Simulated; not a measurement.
# Direct or indirect: TeWSe sheet (P3m1)

```
W Te Se
1.0
     3.43734    0.00000    0.00000
    -1.71867    2.97682    0.00000
     0.00000    0.00000   30.70784
W Te Se
1 1 1
Direct
  0.66667 0.33333 0.32162
  0.00000 0.00000 0.26064
  0.00000 0.00000 0.37449
```

Method: PBE, independent particles, without spin-orbit coupling, line width 0.15 eV (Gaussian). The band structure gives a fundamental gap of 1.35 eV. The spectrum of vertical transitions near the edge:

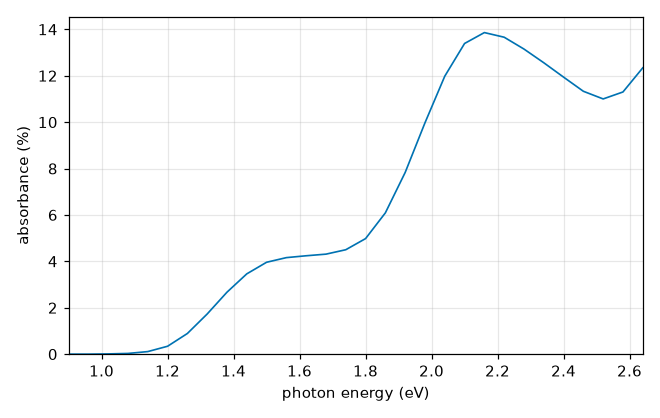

(1) Is the gap direct or indirect, and about where do vertical transitions set in?

Results:

(1) Direct: the band path has its least direct gap at the fundamental one, 1.35 eV, and the curves rise from there. Lines are broadened by 0.15 eV, which spreads the edge.

Note: cells built here by substitution need not match a known phase.

Run times and hardware (PBE, TeWSe, 3 atoms, k-mesh 8×8×1, cutoff 420 eV), all on 4 threads of Intel Xeon Platinum 8259CL at 2.50GHz (Skylake/Cascade Lake), shared host:

| run | dense mesh | wall time |
| --- | --- | --- |
| cell relaxation | – | 18 s |
| SCF and bands | – | 8.6 s |
| SCF and optical response | 21×21×1 | 86 s |

[Logs are printed without paths, hosts, clocks, repeated set-up lines and the standing remarks that a program may print on its own settings, such as how far it seeks lower states.]
